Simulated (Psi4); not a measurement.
# C4H6 (1-butyne) at HF/cc-pVDZ

Aim: the vertical ionisation energy of C4H6 (1-butyne) at HF/cc-pVDZ, from 2 runs. 

Program for the calculation: Psi4 1.11.

2 further runs of the same task are left out: 2 set aside as unsound or not needed.

**Measured values to compare with.**

From NIST CCCBDB, for the gas: dipole moment 0.78 D.

How close the calculation comes is told below.

### Step 1. The molecule

The species is C4H6 (10 atoms), meant as a singlet with charge 0. As SMILES, `C#CCC`. The shape is that of a PBE0-D4/def2-TZVP optimisation.

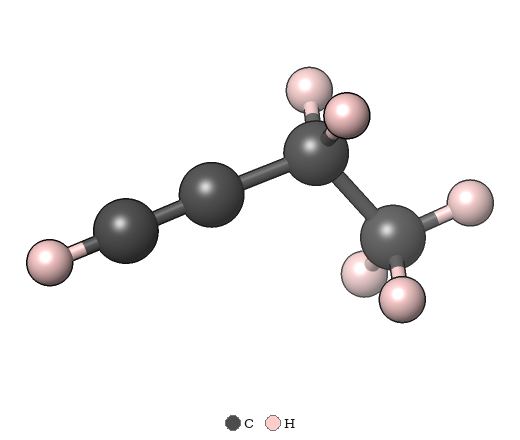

The structure, seen from a chosen angle (carbon dark grey, hydrogen pink).

### Step 2. Energy and forces at HF/cc-pVDZ

run.py reads:

```python
import numpy as np
from ase.calculators.psi4 import Psi4
from ase import Atoms

atoms = Atoms(['C', 'C', 'C', 'C', 'H', 'H', 'H', 'H', 'H', 'H'], positions=[
    [-0.710750, 1.680210, -1.381330],
    [-0.058400, 0.889370, -0.756470],
    [0.705410, -0.079680, 0.011620],
    [-0.176980, -0.989860, 0.861700],
    [-1.283760, 2.383410, -1.937480],
    [1.308110, -0.680710, -0.677310],
    [1.415170, 0.455960, 0.650710],
    [0.435830, -1.700320, 1.420050],
    [-0.763300, -0.406590, 1.573470],
    [-0.871330, -1.551790, 0.235040],
])
calc = Psi4(atoms=atoms, method='hf', basis='cc-pVDZ', memory='2200MB', num_threads=1, charge=0, multiplicity=1, label='psi4-calc')
calc.psi4.set_options({'puream': True, 'e_convergence': 1e-09, 'd_convergence': 1e-08, 'scf_type': 'pk'})
atoms.calc = calc

forces = atoms.get_forces()
print(f'energy: {atoms.get_potential_energy():.6f} eV')
print('forces / eV A^-1')
print(np.round(forces, 5))
```

The run is started by

```console
$ python run.py
```

psi4-calc.dat:

```text
[...]
  Running in c1 symmetry.
[...]
  Nuclear repulsion =  103.209979251937085
[...]
  Multiplicity = 1
[...]
  Nalpha       = 15
  Nbeta        = 15
[...]
    Number of basis functions: 86
[...]
   @RHF iter   1:  -154.81800741009658   -8.27024e-01   4.20019e-03 ADIIS/DIIS
[...]
   @RHF iter  12:  -154.91152112059902   -3.02975e-11   9.40197e-09 DIIS
[...]
    Orbital Energies [Eh]
    ---------------------
    Doubly Occupied:
       1A    -11.255495     2A    -11.233367     3A    -11.231265
       4A    -11.222895     5A     -1.081502     6A     -0.992941
       7A     -0.874339     8A     -0.712328     9A     -0.639539
      10A     -0.626524    11A     -0.551293    12A     -0.521931
      13A     -0.511475    14A     -0.380128    15A     -0.379182
[...]
  @RHF Final Energy:  -154.91152112059902
   => Energetics <=
    Nuclear Repulsion Energy =            103.2099792519370851
    One-Electron Energy =                -411.8145923310431726
    Two-Electron Energy =                 153.6930919585070967
    Total Energy =                       -154.9115211205990192
[...]
 Multipole Moments:
 ------------------------------------------------------------------------------------
     Multipole            Electronic (a.u.)      Nuclear  (a.u.)        Total (a.u.)
 ------------------------------------------------------------------------------------
 L = 1.  Multiply by 2.5417464519 to convert [e a0] to [Debye]
 Dipole X            :         -0.3850102            0.5010480            0.1160378
 Dipole Y            :          2.9205963           -3.1222669           -0.2016707
 Dipole Z            :         -2.4687949            2.6319592            0.1631643
 Magnitude           :                                                    0.2841803
[...]
  -Total Gradient:
     Atom            X                  Y                   Z
    ------   -----------------  -----------------  -----------------
       1       -0.009031516299     0.010417813831    -0.008203449568
       2        0.016245697148    -0.019843476528     0.015687877929
       3       -0.010837727955     0.007640234722    -0.005654464079
       4        0.001610511584     0.001597525754    -0.001488282143
       5       -0.000261849347     0.000311988459    -0.000248337248
       6        0.001084869994    -0.000944161397    -0.000873214559
       7        0.001241362517     0.000616160554     0.000961414109
       8       -0.000009700885    -0.000103418763     0.000079421492
       9       -0.000028395646     0.000095510669    -0.000199318139
      10       -0.000013251112     0.000211822698    -0.000061647793
[...]
```

Standard output:

```text
energy: -4215.357201 eV
forces / eV A^-1
[[ 4.64420e-01 -5.35710e-01  4.21840e-01]
 [-8.35390e-01  1.02039e+00 -8.06700e-01]
 [ 5.57300e-01 -3.92880e-01  2.90760e-01]
 [-8.28200e-02 -8.21500e-02  7.65300e-02]
 [ 1.34600e-02 -1.60400e-02  1.27700e-02]
 [-5.57900e-02  4.85500e-02  4.49000e-02]
 [-6.38300e-02 -3.16800e-02 -4.94400e-02]
 [ 5.00000e-04  5.32000e-03 -4.08000e-03]
 [ 1.46000e-03 -4.91000e-03  1.02500e-02]
 [ 6.80000e-04 -1.08900e-02  3.17000e-03]]
```

Run time: 7.2 s. Hardware: 1 thread of Intel Xeon 6975P-C (Granite Rapids), shared host; peak memory 0.32 GiB.

### Step 3. The doublet cation: the energy at UHF/cc-pVDZ

c4h6.xyz reads:

```xyz
10
C4H6
C     -0.710750     1.680210    -1.381330
C     -0.058400     0.889370    -0.756470
C      0.705410    -0.079680     0.011620
C     -0.176980    -0.989860     0.861700
H     -1.283760     2.383410    -1.937480
H      1.308110    -0.680710    -0.677310
H      1.415170     0.455960     0.650710
H      0.435830    -1.700320     1.420050
H     -0.763300    -0.406590     1.573470
H     -0.871330    -1.551790     0.235040
```

run.py reads:

```python
import psi4

psi4.set_memory(2200000000)
psi4.set_num_threads(1)
psi4.core.set_output_file('c4h6.out', False)

with open('c4h6.xyz') as f:
    atoms = ''.join(f.readlines()[2:])
molecule = psi4.geometry('1 2\n' + atoms + 'symmetry c1\nno_reorient\nno_com')

options = {'basis': 'cc-pVDZ', 'reference': 'uhf', 'puream': True, 'e_convergence': 1e-09, 'd_convergence': 1e-08, 'scf_type': 'pk', 'maxiter': 100}
psi4.set_options(options)

E, wfn = psi4.energy("hf", return_wfn=True)
psi4.oeprop(wfn, "LOWDIN_CHARGES", "WIBERG_LOWDIN_INDICES", "DIPOLE", title="HF")
print('E =', round(E, 9))
for k, v in sorted(psi4.core.scalar_variables().items()):
    print(f'{k:45s} {v:18.10f}')
```

The run is started by

```console
$ python run.py
```

c4h6.out:

```text
[...]
  Running in c1 symmetry.
[...]
  Nuclear repulsion =  103.209979251937085
[...]
  Multiplicity = 2
[...]
  Nalpha       = 15
  Nbeta        = 14
[...]
    Number of basis functions: 86
[...]
   @UHF iter   1:  -154.47864385515214   -4.87661e-01   3.43003e-03 DIIS/ADIIS
[...]
   @UHF iter  29:  -154.58503819301740   -7.22792e-10   9.90944e-09 DIIS
[...]
   @S^2 Observed:                7.557814737E-01
[...]
    Orbital Energies [Eh]
    ---------------------
    Alpha Occupied:
       1A    -11.591739     2A    -11.578068     3A    -11.477505
       4A    -11.409021     5A     -1.408957     6A     -1.267667
       7A     -1.089560     8A     -1.011783     9A     -0.890151
      10A     -0.858611    11A     -0.778849    12A     -0.754768
      13A     -0.710511    14A     -0.687043    15A     -0.685887
    Alpha Virtual:
      16A     -0.097620    17A     -0.070206    18A     -0.000496
      19A      0.019223    20A      0.070237    21A      0.073141
      22A      0.116410    23A      0.125894    24A      0.167713
      25A      0.200612    26A      0.246687    27A      0.349536
[...]
  @UHF Final Energy:  -154.58503819301740
   => Energetics <=
    Nuclear Repulsion Energy =            103.2099792519370851
    One-Electron Energy =                -404.1345918695873252
    Two-Electron Energy =                 146.3395744246328718
    Total Energy =                       -154.5850381930173967
  UHF NO Occupations:
  HONO-2 :   13  A 1.9994101
  HONO-1 :   14  A 1.9987657
[...]
 Multipole Moments:
 ------------------------------------------------------------------------------------
     Multipole            Electronic (a.u.)      Nuclear  (a.u.)        Total (a.u.)
 ------------------------------------------------------------------------------------
 L = 1.  Multiply by 2.5417464519 to convert [e a0] to [Debye]
 Dipole X            :          1.9393037           -2.2744744           -0.3351706
 Dipole Y            :        -12.5553672           14.1733239            1.6179567
 Dipole Z            :         10.5892322          -11.9476045           -1.3583723
 Magnitude           :                                                    2.1389947
[...]
```

On the terminal:

```text
E = -154.585038193
CURRENT ENERGY                                   -154.5850381930
CURRENT REFERENCE ENERGY                         -154.5850381930
DD SOLVATION ENERGY                                 0.0000000000
HF KINETIC ENERGY                                 154.6426941911
HF POTENTIAL ENERGY                              -309.2277323841
HF TOTAL ENERGY                                  -154.5850381930
HF VIRIAL RATIO                                     1.9996271664
NUCLEAR REPULSION ENERGY                          103.2099792519
ONE-ELECTRON ENERGY                              -404.1345918696
PCM POLARIZATION ENERGY                             0.0000000000
PE ENERGY                                           0.0000000000
SCF ITERATION ENERGY                             -154.5850381930
SCF ITERATIONS                                     29.0000000000
SCF TOTAL ENERGY                                 -154.5850381930
TWO-ELECTRON ENERGY                               146.3395744246
```

Wall time 5.7 s (1 thread of Intel Xeon 6975P-C (Granite Rapids), shared host); peak memory 0.3 GiB.

### Step 4. Results

At HF/cc-pVDZ:

| quantity | value |
| --- | --- |
| singlet C4H6: total energy | -154.91152 Eh |
| singlet C4H6: dipole moment | 0.72 D |
| singlet C4H6: HOMO energy | -10.32 eV |
| singlet C4H6: LUMO energy | 4.78 eV |
| singlet C4H6: HOMO–LUMO gap | 15.10 eV |
| singlet C4H6: largest force on an atom | 1.546 eV/Å |
| doublet cation: total energy | -154.58504 Eh |
| doublet cation: HOMO energy (highest over α and β) | -18.27 eV |
| doublet cation: LUMO energy (lowest over α and β) | -7.53 eV |
| doublet cation: ⟨S²⟩ | 0.756 |
| vertical ionisation energy (to the doublet cation) | 8.884 eV |

In words: The vertical ionisation energy comes to 8.88 eV (205 kcal/mol). The largest force (singlet C4H6) is 1.55 eV/Å: the shape isn't a stationary point for this species at this level. The negative HOMO energy of the first species, 10.32 eV, lies 1.43 eV above that difference. At HF/cc-pVDZ: The measured dipole moment is 0.78 D (NIST CCCBDB); the computed value is 0.06 D (7 %) too low.
